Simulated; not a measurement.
# Cd_Mg (−1) in a 72-atom cell of MgF2 (P4_2/mnm)

How does the lattice of MgF2 (P4_2/mnm) respond to Cd_Mg at charge −1, and which states lie at the filling edge? The model is a cell of 72 host atoms with 1 Mg taken out and 1 Cd put in.

Calculated with an electronic-structure code; plane-wave PAW DFT, PBEsol; relaxation and single points of a defect supercell at fixed charge in a uniform background.

## Step 1: The starting structure

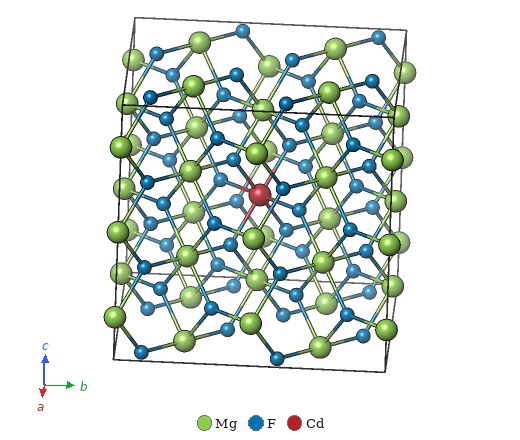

The starting structure, seen slightly off an axis (magnesium green, fluorine blue, cadmium red). Some periodic images of atoms are drawn too.

The cell holds 72 atoms: 23 Mg, 48 F and 1 Cd. Its edges and angles: a = 9.279 Å, b = 9.279 Å, c = 9.191 Å, α = 90.0°, β = 90.0°, γ = 90.0°. It derives from MgF2 (space group P4_2/mnm). Nearest the centre at fractional (0.500, 0.500, 0.667): Cd68 at 0.00 Å, F15 at 1.99 Å, F71 at 1.99 Å, F28 at 2.00 Å, F54 at 2.00 Å, F34 at 2.00 Å, F48 at 2.00 Å, Mg62 at 3.06 Å. The cell carries charge −1.

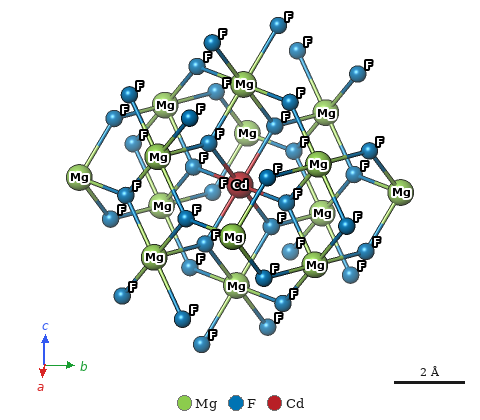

The atoms within 5 Å of the centre.

Screening for the image-charge correction: ε∞ = (2.03, 2.03, 2.06), ε0 = (5.73, 5.73, 4.84), from a response run on this crystal (DFPT, PBEsol) at that run's own cell.

The cell's shortest repeat is 9.2 Å.

The total moment is held at 1 μB.

## Step 2: Relaxation, PBEsol

Random displacements of about 0.05 Å break the site symmetry at the start, so that the relaxation can reach a distorted minimum if there is one. Forces are taken at one point at (¼, ¼, ¼). The cell holds 1 electron more than the neutral one, with a uniform background that keeps it neutral on the whole. The electron count is odd, so at least one spin is unpaired; this run locks the moment at 1 μB.

The input, qm1_M1.relax/input.yaml:

```yaml
crystal:
  lattice:
    - [9.27873723, 0.0, 0.0]
    - [0.0, 9.27873723, 0.0]
    - [0.0, 0.0, 9.19092355]
  atoms:
    - { symbol: Mg, position: [0.25, 0.25, 0.16666667] }
    - { symbol: Mg, position: [0.0, 0.0, 0.0] }
    - { symbol: F, position: [0.34826869, 0.34826869, 0.0] }
    - { symbol: F, position: [0.40173131, 0.09826869, 0.16666667] }
    - { symbol: F, position: [0.15173131, 0.15173131, 0.0] }
    - { symbol: F, position: [0.09826869, 0.40173131, 0.16666667] }
    - { symbol: Mg, position: [0.25, 0.25, 0.5] }
    - { symbol: Mg, position: [0.0, 0.0, 0.33333333] }
    - { symbol: F, position: [0.34826869, 0.34826869, 0.33333333] }
    - { symbol: F, position: [0.40173131, 0.09826869, 0.5] }
    - { symbol: F, position: [0.15173131, 0.15173131, 0.33333333] }
    - { symbol: F, position: [0.09826869, 0.40173131, 0.5] }
    - { symbol: Mg, position: [0.25, 0.25, 0.83333333] }
    - { symbol: Mg, position: [0.0, 0.0, 0.66666667] }
    - { symbol: F, position: [0.34826869, 0.34826869, 0.66666667] }
    - { symbol: F, position: [0.40173131, 0.09826869, 0.83333333] }
    - { symbol: F, position: [0.15173131, 0.15173131, 0.66666667] }
    - { symbol: F, position: [0.09826869, 0.40173131, 0.83333333] }
    - { symbol: Mg, position: [0.25, 0.75, 0.16666667] }
    - { symbol: Mg, position: [0.0, 0.5, 0.0] }
    - { symbol: F, position: [0.34826869, 0.84826869, 0.0] }
    - { symbol: F, position: [0.40173131, 0.59826869, 0.16666667] }
    - { symbol: F, position: [0.15173131, 0.65173131, 0.0] }
    - { symbol: F, position: [0.09826869, 0.90173131, 0.16666667] }
    - { symbol: Mg, position: [0.25, 0.75, 0.5] }
    - { symbol: Mg, position: [0.0, 0.5, 0.33333333] }
    - { symbol: F, position: [0.34826869, 0.84826869, 0.33333333] }
    - { symbol: F, position: [0.40173131, 0.59826869, 0.5] }
    - { symbol: F, position: [0.15173131, 0.65173131, 0.33333333] }
    - { symbol: F, position: [0.09826869, 0.90173131, 0.5] }
    - { symbol: Mg, position: [0.25, 0.75, 0.83333333] }
    - { symbol: Mg, position: [0.0, 0.5, 0.66666667] }
    - { symbol: F, position: [0.34826869, 0.84826869, 0.66666667] }
    - { symbol: F, position: [0.40173131, 0.59826869, 0.83333333] }
    - { symbol: F, position: [0.15173131, 0.65173131, 0.66666667] }
    - { symbol: F, position: [0.09826869, 0.90173131, 0.83333333] }
    - { symbol: Mg, position: [0.75, 0.25, 0.16666667] }
    - { symbol: Mg, position: [0.5, 0.0, 0.0] }
    - { symbol: F, position: [0.84826869, 0.34826869, 0.0] }
    - { symbol: F, position: [0.90173131, 0.09826869, 0.16666667] }
    - { symbol: F, position: [0.65173131, 0.15173131, 0.0] }
    - { symbol: F, position: [0.59826869, 0.40173131, 0.16666667] }
    - { symbol: Mg, position: [0.75, 0.25, 0.5] }
    - { symbol: Mg, position: [0.5, 0.0, 0.33333333] }
    - { symbol: F, position: [0.84826869, 0.34826869, 0.33333333] }
    - { symbol: F, position: [0.90173131, 0.09826869, 0.5] }
    - { symbol: F, position: [0.65173131, 0.15173131, 0.33333333] }
    - { symbol: F, position: [0.59826869, 0.40173131, 0.5] }
    - { symbol: Mg, position: [0.75, 0.25, 0.83333333] }
    - { symbol: Mg, position: [0.5, 0.0, 0.66666667] }
    - { symbol: F, position: [0.84826869, 0.34826869, 0.66666667] }
    - { symbol: F, position: [0.90173131, 0.09826869, 0.83333333] }
    - { symbol: F, position: [0.65173131, 0.15173131, 0.66666667] }
    - { symbol: F, position: [0.59826869, 0.40173131, 0.83333333] }
    - { symbol: Mg, position: [0.75, 0.75, 0.16666667] }
    - { symbol: Mg, position: [0.5, 0.5, 0.0] }
    - { symbol: F, position: [0.84826869, 0.84826869, 0.0] }
    - { symbol: F, position: [0.90173131, 0.59826869, 0.16666667] }
    - { symbol: F, position: [0.65173131, 0.65173131, 0.0] }
    - { symbol: F, position: [0.59826869, 0.90173131, 0.16666667] }
    - { symbol: Mg, position: [0.75, 0.75, 0.5] }
    - { symbol: Mg, position: [0.5, 0.5, 0.33333333] }
    - { symbol: F, position: [0.84826869, 0.84826869, 0.33333333] }
    - { symbol: F, position: [0.90173131, 0.59826869, 0.5] }
    - { symbol: F, position: [0.65173131, 0.65173131, 0.33333333] }
    - { symbol: F, position: [0.59826869, 0.90173131, 0.5] }
    - { symbol: Mg, position: [0.75, 0.75, 0.83333333] }
    - { symbol: Cd, position: [0.5, 0.5, 0.66666667] }
    - { symbol: F, position: [0.84826869, 0.84826869, 0.66666667] }
    - { symbol: F, position: [0.90173131, 0.59826869, 0.83333333] }
    - { symbol: F, position: [0.65173131, 0.65173131, 0.66666667] }
    - { symbol: F, position: [0.59826869, 0.90173131, 0.83333333] }
  host:
    repeats: [2, 2, 3]
    atoms:
      - { symbol: Mg, position: [0.5, 0.5, 0.5] }
      - { symbol: Mg, position: [0.0, 0.0, 0.0] }
      - { symbol: F, position: [0.69653738, 0.69653738, 0.0] }
      - { symbol: F, position: [0.80346262, 0.19653738, 0.5] }
      - { symbol: F, position: [0.30346262, 0.30346262, 0.0] }
      - { symbol: F, position: [0.19653738, 0.80346262, 0.5] }
total_charge: -1
basis:
  ecutwfc: 420
  xc_grid: 2
hamiltonian:
  xc: pbesol
  pseudopotentials: { kind: paw, paw: { folder: soft_1 }, xc_functional: pbe }
kpoints:
  mp_grid: { grid: [1, 1, 1], shift: [0.25, 0.25, 0.25] }
magnetization:
  spin_polarized: true
  initial_magnetization: 1
  spin_locking: { lock_magnetization: hard }
scf:
  occupations: { method: fixed }
  max_iter: 80
output:
  forces: true
  charged_corrections:
    epsilon: [2.03, 2.03, 2.06]
    static_epsilon: [5.73, 5.73, 4.84]
    defect_position: [0.5, 0.5, 0.666667]
relax:
  f_tol: 0.02
  max_steps: 80
  random_displacement: { amplitude: 0.05, seed: 3850 }
checkpoint:
  write: "../qm1_M1.relax.run"
  compress: false
  write_wavefunctions: true
  write_every: 100000
```

Command:

```console
> dft run input.yaml --threads 4 --pin off --max-ram 7536MiB --backend cpu --events-out ev --progress --plain --runs-dir out
```

Numbers of over 12 decimals in the logs are rounded to 6 here.

The log of the run:

```text
[... repeated set-up lines and file paths are left out, and long positions are rounded to six places ...]
Engine: dft, aarch64-unknown-linux-gnu
Pseudopotentials: kind: paw
Pseudopotential: Mg, paw, valence charge 10, recommended cutoff 420 eV (normal), soft_1/Mg.paw
Pseudopotential: F, paw, valence charge 7, recommended cutoff 420 eV (normal), soft_1/F.paw
Pseudopotential: Cd, paw, valence charge 20, recommended cutoff 420 eV (normal), soft_1/Cd.paw
Functional definition: PBEsol
  exchange = pbesol_x
  correlation = pbesol_c
Crystal: 72 atoms, lattice volume = 791.292 Å³
Basis set: ecut = 420 eV, 15483 PW (Γ), exchange–correlation on 128×128×128 points (8 copies of the dense FFT grid, shifted against one another)
Bands: 366, of which v1, the nominal top of the filled ones, is band 294 counted from 1 (293 counted from 0)
Symmetry: 1 space group operations
k-points: 1
Non-local potential: Mg, projectors of the file, l = 0: 3, l = 1: 2, l = 2: 1
Non-local potential: F, projectors of the file, l = 0: 2, l = 1: 2, l = 2: 1
Non-local potential: Cd, projectors of the file, l = 0: 3, l = 1: 2, l = 2: 2, l = 3: 1
PAW form: soft (Blöchl's): semilocal exchange-correlation on the pseudo side does not see the compensation charge
PAW frozen core: Mg, regenerated for the run's functional, and the local potential with it (the file was generated under x = pbe(κ = 0.804, μ = 0.219515), c = pbe(β = 0.066725))
PAW frozen core: F, regenerated for the run's functional, and the local potential with it (the file was generated under x = pbe(κ = 0.804, μ = 0.219515), c = pbe(β = 0.066725))
PAW frozen core: Cd, regenerated for the run's functional, and the local potential with it (the file was generated under x = pbe(κ = 0.804, μ = 0.219515), c = pbe(β = 0.066725))
PAW one-centre angular grid: Mg, 110 points (default); XC on 64 Gauss nodes
PAW one-centre angular grid: F, 110 points (default); XC on 64 Gauss nodes
PAW one-centre angular grid: Cd, 590 points (default); XC on 64 Gauss nodes
Initial density: superposition of atomic densities (chi_scale 0.1, normalization cell, long waves kept (reshape's long-wave potential 0.51 eV rms))
Starting moments: Σ|m| = 1 μB on 72 of 72 sites
Initial wavefunctions: pseudopotential atomic-orbital guess
Functional: x = pbesol(κ = 0.804, μ = 0.123457), c = pbesol(β = 0.046)
SCF iter   1: F=—  HF=-90720.773382 eV  |F-HF|=—  |Δ(HF+E_count)|=         —  Δρ=6.35e-2 (↑6.26e-2 ↓6.35e-2)  dr2=9.74e1  dr2_m=6.21e-2  M=1.000 μB ∫|m|=1.005 μB  β_m=0.30  ethr=3.10e-3  ⟨swp⟩=5.0  Hψ=2172  notcnv=0  defer=138
preconditioner: auto → Resta (q_TF=auto, 2.596 Å⁻¹)  ε∞=3.6  [insulator: Δε(μ)=1.371 eV  Ē_g=14.207 eV  n_scr=250 (ndim 8)  ℏωp=22.8 eV  f_vac=0.006  ε∞_Penn≈3.6]
spin=Collinear: Resta preconditioning applied to the charge; magnetization (m = ρ↑ − ρ↓) channel mixes plain (no charge-response kernel on spin).
SCF iter   2: F=—  HF=-90697.352394 eV  |F-HF|=—  |Δ(HF+E_count)|=    2.34e1  Δρ=3.57e-2 (↑3.46e-2 ↓3.57e-2)  dr2=3.55e1  dr2_m=9.49e-3  M=1.000 μB ∫|m|=1.004 μB  β_m=0.48  ethr=3.10e-3  ⟨swp⟩=3.0  Hψ=1384  notcnv=0  defer=141
SCF iter   3: F=—  HF=-90687.051996 eV  |F-HF|=—  |Δ(HF+E_count)|=    1.03e1  Δρ=1.09e-2 (↑1.04e-2 ↓1.09e-2)  dr2=4.25e0  dr2_m=3.70e-3  M=1.000 μB ∫|m|=1.016 μB  β_m=0.64  ethr=3.10e-3  ⟨swp⟩=3.0  Hψ=1385  notcnv=0  defer=140
SCF iter   4: F=—  HF=-90685.956405 eV  |F-HF|=—  |Δ(HF+E_count)|=    1.10e0  Δρ=2.76e-3 (↑2.66e-3 ↓2.76e-3)  dr2=2.85e-1  dr2_m=3.43e-4  M=1.000 μB ∫|m|=1.019 μB  β_m=0.69  ethr=7.25e-4  ⟨swp⟩=2.0  Hψ=1331  notcnv=0  defer=138
SCF iter   5: F=—  HF=-90685.917683 eV  |F-HF|=—  |Δ(HF+E_count)|=   3.87e-2  Δρ=1.06e-3 (↑1.05e-3 ↓1.06e-3)  dr2=3.10e-2  dr2_m=2.48e-5  M=1.000 μB ∫|m|=1.018 μB  β_m=0.78  ethr=4.85e-5  ⟨swp⟩=2.0  Hψ=1087  notcnv=0  defer=141
SCF iter   6: F=—  HF=-90685.928914 eV  |F-HF|=—  |Δ(HF+E_count)|=   1.12e-2  Δρ=5.55e-4 (↑5.42e-4 ↓5.55e-4)  dr2=6.05e-3  dr2_m=2.45e-6  M=1.000 μB ∫|m|=1.018 μB  β_m=0.75  ethr=5.29e-6  ⟨swp⟩=2.0  Hψ=1188  notcnv=0  defer=141
SCF iter   7: F=—  HF=-90685.932156 eV  |F-HF|=—  |Δ(HF+E_count)|=   3.24e-3  Δρ=1.53e-4 (↑1.53e-4 ↓1.43e-4)  dr2=4.92e-4  dr2_m=1.33e-6  M=1.000 μB ∫|m|=1.017 μB  β_m=0.77  ethr=1.03e-6  ⟨swp⟩=2.5  Hψ=995  notcnv=0  defer=141
SCF iter   8: F=—  HF=-90685.932476 eV  |F-HF|=—  |Δ(HF+E_count)|=   3.20e-4  Δρ=4.15e-5 (↑4.15e-5 ↓4.13e-5)  dr2=4.32e-5  dr2_m=1.22e-7  M=1.000 μB ∫|m|=1.017 μB  β_m=0.84  ethr=8.38e-8  ⟨swp⟩=2.0  Hψ=1184  notcnv=0  defer=141
SCF iter   9: F=-90685.932542 eV  HF=-90685.932540 eV  |F-HF|=1.97e-6  |Δ(HF+E_count)|=   6.41e-5  Δρ=1.03e-5 (↑1.03e-5 ↓9.98e-6)  dr2=2.55e-6  dr2_m=1.47e-8  M=1.000 μB ∫|m|=1.017 μB  ethr=1.70e-9  ⟨swp⟩=3.5  Hψ=1915  notcnv=0
SCF 1 converged in 9 iterations: F = -90685.932542 eV  dr2 = 2.55e-6
  greatest PAW one-centre occupation: 1.001 electrons in one spin orbital (limit 2), on the Cd atom at site 67 (counted from 0), in its partial waves of l = 1
relax step   1: F+E_penalty+E_count = -90685.93254182 eV  Δ(F+E_penalty+E_count) = +0.000e0 eV  max|allowed force component| = 3.643e0 eV/Å  Δτ_max = 0.0000 Å  (9 SCF iters, dr2 threshold 1.00e-5 eV, accepted)
[... the SCF cycles and remarks between the steps are left out from here to the last step ...]
relax step   2: F+E_penalty+E_count = -90687.98158648 eV  Δ(F+E_penalty+E_count) = -2.049e0 eV  max|allowed force component| = 1.550e0 eV/Å  Δτ_max = 0.1337 Å  (6 SCF iters, dr2 threshold 1.00e-4 eV, accepted)
relax step   3: F+E_penalty+E_count = -90689.04846931 eV  Δ(F+E_penalty+E_count) = -1.067e0 eV  max|allowed force component| = 5.007e-1 eV/Å  Δτ_max = 0.1417 Å  (6 SCF iters, dr2 threshold 1.00e-4 eV, accepted)
relax step   4: F+E_penalty+E_count = -90689.18481508 eV  Δ(F+E_penalty+E_count) = -1.363e-1 eV  max|allowed force component| = 3.126e-1 eV/Å  Δτ_max = 0.2000 Å  (6 SCF iters, dr2 threshold 2.62e-5 eV, accepted)
relax step   5: F+E_penalty+E_count = -90689.24845696 eV  Δ(F+E_penalty+E_count) = -6.364e-2 eV  max|allowed force component| = 2.003e-1 eV/Å  Δτ_max = 0.2000 Å  (7 SCF iters, dr2 threshold 1.02e-5 eV, accepted)
relax step   6: F+E_penalty+E_count = -90689.23483683 eV  Δ(F+E_penalty+E_count) = +1.362e-2 eV  max|allowed force component| = 1.761e-1 eV/Å  Δτ_max = 0.1688 Å  (7 SCF iters, dr2 threshold 1.56e-5 eV, rejected (line search))
relax step   7: F+E_penalty+E_count = -90689.27109351 eV  Δ(F+E_penalty+E_count) = -2.264e-2 eV  max|allowed force component| = 5.232e-2 eV/Å  Δτ_max = 0.0353 Å  (9 SCF iters, accepted)
SCF iter   1: F=—  HF=-90689.299373 eV  |F-HF|=—  |Δ(HF+E_count)|=         —  Δρ=1.47e-3 (↑1.47e-3 ↓1.39e-3)  dr2=7.46e-2  dr2_m=6.29e-4  M=1.000 μB ∫|m|=1.027 μB  β_m=0.30  ethr=1.25e-4  ⟨swp⟩=5.0  Hψ=1378  notcnv=0  defer=141
SCF iter   2: F=—  HF=-90689.281573 eV  |F-HF|=—  |Δ(HF+E_count)|=   1.78e-2  Δρ=8.52e-4 (↑8.44e-4 ↓8.52e-4)  dr2=2.54e-2  dr2_m=2.13e-4  M=1.000 μB ∫|m|=1.027 μB  β_m=0.50  ethr=1.27e-5  ⟨swp⟩=2.5  Hψ=1326  notcnv=0  defer=141
SCF iter   3: F=—  HF=-90689.273152 eV  |F-HF|=—  |Δ(HF+E_count)|=   8.42e-3  Δρ=1.38e-4 (↑1.23e-4 ↓1.38e-4)  dr2=1.42e-4  dr2_m=1.23e-5  M=1.000 μB ∫|m|=1.027 μB  β_m=0.70  ethr=4.33e-6  ⟨swp⟩=3.5  Hψ=1171  notcnv=0  defer=141
SCF iter   4: F=—  HF=-90689.273395 eV  |F-HF|=—  |Δ(HF+E_count)|=   2.43e-4  Δρ=5.80e-5 (↑5.70e-5 ↓5.80e-5)  dr2=5.27e-5  dr2_m=4.77e-7  M=1.000 μB ∫|m|=1.027 μB  β_m=0.63  ethr=2.42e-8  ⟨swp⟩=2.0  Hψ=1186  notcnv=0  defer=139
SCF iter   5: F=—  HF=-90689.275316 eV  |F-HF|=—  |Δ(HF+E_count)|=   1.92e-3  Δρ=7.22e-6 (↑7.18e-6 ↓7.22e-6)  dr2=1.40e-6  dr2_m=3.38e-8  M=1.000 μB ∫|m|=1.027 μB  β_m=0.73  ethr=8.98e-9  ⟨swp⟩=2.0  Hψ=1186  notcnv=0  defer=133
SCF iter   6: F=—  HF=-90689.275316 eV  |F-HF|=—  |Δ(HF+E_count)|=   6.05e-9  Δρ=2.36e-6 (↑2.36e-6 ↓2.24e-6)  dr2=1.86e-7  dr2_m=2.02e-9  M=1.000 μB ∫|m|=1.027 μB  β_m=0.87  ethr=1.70e-11  ⟨swp⟩=4.0  Hψ=2221  notcnv=0
SCF iter   7: F=-90689.275316 eV  HF=-90689.275316 eV  |F-HF|=2.35e-8  |Δ(HF+E_count)|=   6.13e-8  Δρ=1.40e-6 (↑1.36e-6 ↓1.40e-6)  dr2=3.79e-8  dr2_m=4.97e-11  M=1.000 μB ∫|m|=1.027 μB  ethr=1.70e-11  ⟨swp⟩=3.0  Hψ=1914  notcnv=0
SCF 8 converged in 7 iterations: F = -90689.275316 eV  dr2 = 3.79e-8
relax step   8: F+E_penalty+E_count = -90689.27531619 eV  Δ(F+E_penalty+E_count) = -4.223e-3 eV  max|allowed force component| = 6.633e-3 eV/Å  Δτ_max = 0.0348 Å  (7 SCF iters, accepted)
NSCF: frozen V_eff on 1 k-points
the band table was solved once a step of the walk had ended and its energy, with any forces and stress, was formed, with the checks that follow a solve (2932 applications of the Hamiltonian). They found nothing against the state; [...]
SCF converged after 7 iterations
Stability checked in part: among states of this total moment the steps that led to this state did not find it unstable. No probe was made; neither looks for a lower state of another moment (fixed_total_moment; see scf.lower_state_search)
Magnetization: 1.0000 μB (294.0000 up, 293.0000 down)
Absolute magnetization: 1.0355 μB (∫|ρ↑−ρ↓|, with the PAW one-centre terms)
Spin contamination: 0.0008 ħ² per cell (⟨S²⟩ above its minimum at these occupations)
Per-site moments (μB) at R_I (Å): [(0.000327079, 0.813328), (0.000135723, 0.815538), (0.00147225, 0.813401), [... 69 left out ...]
Free energy (F): -90689.275316 eV
Harris-Foulkes:  -90689.275316 eV  (|F-HF|=2.35e-8)
Internal energy: -90689.275316 eV  (E = F + TS)
E sigma→0 (E₀):  -90689.275316 eV
Fermi energy:    8.581779 (↑ 8.581779, ↓ 2.835791) eV
--- Per-component energies (eV) ---
  E_band       = -9931.145117
  E_kinetic    = 11641.116944
  E_local      = -67913.450153  (includes V_loc(G=0)·N_el)
  E_nonlocal   = 8821.481243
  E_hartree    = 24142.697368
  E_xc         = -4447.217225
  E_vxc        = -5739.392902  (∫ρ·V_xc dr)
  E_paw        = -20216.057620  (= ΣΔE_a)
  E_vpaw       = -5026.319683  (= ΣTr[D̂ρ^β])
  E_aug_tail   = 0.029466  (compensation charges beyond the density's cutoff)
  E_ewald      = -42721.608382
  E_core_change = 3.733042  (= ΣΔE_core)
  E_smearing   = -0.000000  (= −TS)
  E_closure    = 0.000000  (closes the sum)
  E_deformation_potential = -13.034078  (in the stress; not in F)
  Σ components = -90689.275316   (vs F -90689.275316, Δ=0.00e0)
--- Forces (eV/Å), atoms counted from 1 ---
  atom   1  Mg     0.00139776     0.00191891     0.00004722
  atom   2  Mg     0.00026092    -0.00030518    -0.00010797
  [... 12 atoms left out ...]
  atom  15  F      0.00663491     0.00298303    -0.00017295
  [... 12 atoms left out ...]
  atom  28  F      0.00324882    -0.00323628    -0.00272693
  [... 5 atoms left out ...]
  atom  34  F      0.00347360    -0.00349894     0.00259705
  atom  35  F     -0.00139667     0.00103350    -0.00003412
  [... 12 atoms left out ...]
  atom  48  F      0.00277998    -0.00231276    -0.00390033
  [... 5 atoms left out ...]
  atom  54  F      0.00261262    -0.00208536     0.00379864
  [... 1 atom left out ...]
  atom  56  Mg     0.00098000    -0.00113466    -0.00471898
  [... 5 atoms left out ...]
  atom  62  Mg     0.00103016    -0.00130385     0.00462565
  [... 5 atoms left out ...]
  atom  68  Cd    -0.00043996     0.00106300     0.00072248
  [... 2 atoms left out ...]
  atom  71  F     -0.00224567    -0.00631894    -0.00033679
  [... 1 atom left out ...]
  max |Σ_I F_I| component: 1.33e-4 eV/Å
--- Charged-cell corrections in eV (Makov–Payne, q = -1.000 e, ε = [5.730, 5.730, 4.840]) ---
  F (periodic)     = -90689.275316  (uncorrected; the corrections below are reported, never added to it)
  E_corr1          = +0.406973  (monopole, q²α_M/2ε̄L, of the cell on which ε is isotropic)
  F Makov-Payne    = -90688.868343  (F + E_corr1; no measured alignment; for a localised charge, not one spread in a band: unchecked)
  no potential alignment in this run, which stands beside a crystal: run the host's input off dft write-host-input, and read the two finished runs by dft place-levels (neither reads a slab, a wire or a sheet, whose cell leaves a vacuum)
--- Band table (eV) ---
  k-point 0 ↑: bands = ["-94.3201", "-68.1576", "-68.1573", "-68.1195", [... 358 left out ...] "18.0736", "18.1144", "18.1603", "18.1722"]
  k-point 0 ↓: bands = ["-94.3001", "-68.1570", "-68.1567", "-68.1193", [... 358 left out ...] "18.0923", "18.1407", "18.1926", "18.2045"]
--- Relaxed structure (8 steps of the walk, 7 accepted, 0 SCFs on fresh bases) ---
  F+E_penalty+E_count = -90689.27531619 eV   max|allowed force component| = 6.633e-3 eV/Å
  atoms:
    - { symbol: Mg, position: [0.249433, 0.252250, 0.166030] }
    - { symbol: Mg, position: [0.001123, -0.000526, 0.000739] }
    [... 12 atoms left out ...]
    - { symbol: F, position: [0.318952, 0.344985, 0.665991] }
    [... 12 atoms left out ...]
    - { symbol: F, position: [0.393969, 0.606622, 0.476463] }
    [... 5 atoms left out ...]
    - { symbol: F, position: [0.393943, 0.606601, 0.855590] }
    - { symbol: F, position: [0.149458, 0.653957, 0.666035] }
    [... 12 atoms left out ...]
    - { symbol: F, position: [0.614612, 0.385612, 0.453700] }
    [... 5 atoms left out ...]
    - { symbol: F, position: [0.614681, 0.385692, 0.878338] }
    [... 1 atom left out ...]
    - { symbol: Mg, position: [0.498296, 0.502266, 0.003240] }
    [... 5 atoms left out ...]
    - { symbol: Mg, position: [0.498293, 0.502264, 0.328806] }
    [... 5 atoms left out ...]
    - { symbol: Cd, position: [0.520985, 0.479650, 0.666011] }
    [... 2 atoms left out ...]
    - { symbol: F, position: [0.655599, 0.681696, 0.666089] }
    [... 1 atom left out ...]
```

Elapsed: 3.7 min, on 4 threads of Arm Neoverse V1, shared host; peak memory 3.2 GiB.

[end of part 1 of 2]

[Logs are printed without paths, hosts, clocks, repeated set-up lines and the standing remarks that a program may print on its own settings, such as how far it seeks lower states.]

[Hosts, paths, dates, database ids (printed as entryN), source tags and the programs' standing remarks are cut or masked in the printed files.]

[A defect's name tells the site on which it was built; relaxed atoms can leave that site.]

[For some hosts the program warned that the k-mesh of the response run may be too coarse for force constants and the static dielectric constant; such warnings are not shown here.]
